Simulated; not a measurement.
# WSe₂: electron bands, by element

Two layers of WSe₂; a = 3.290 Å in the plane. Computed with LDA and spin–orbit coupling (a plane-wave cutoff of 420 eV and 12 × 12 × 1 k-points). The size of the dots shows how much of each state lies on each element, as shares of the weight projected on atoms.

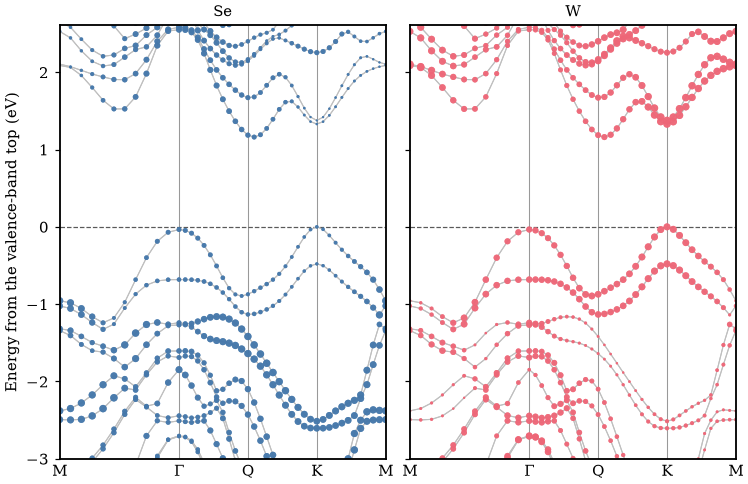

At the valence-band top, at K, 79 % of the weight lies on W and 21 % on Se. At the conduction-band bottom, between Q and K (about 9 % of the way from Q), 60 % of the weight lies on W and 40 % on Se. Along this path the valence-band top lies at K and the conduction-band bottom between Q and K (about 9 % of the way from Q). The gap between them is 1.16 eV and indirect; the smallest vertical gap is 1.33 eV, at K. LDA as a rule gives too small a gap, so the measured one is probably larger.

Measured cost: 2.6 min on 4 threads of Arm Neoverse V2, shared host (SCF and bands, LDA+D3(BJ), spin-orbit, WSe2, 6 atoms, k-mesh 12×12×1, cutoff 420 eV).
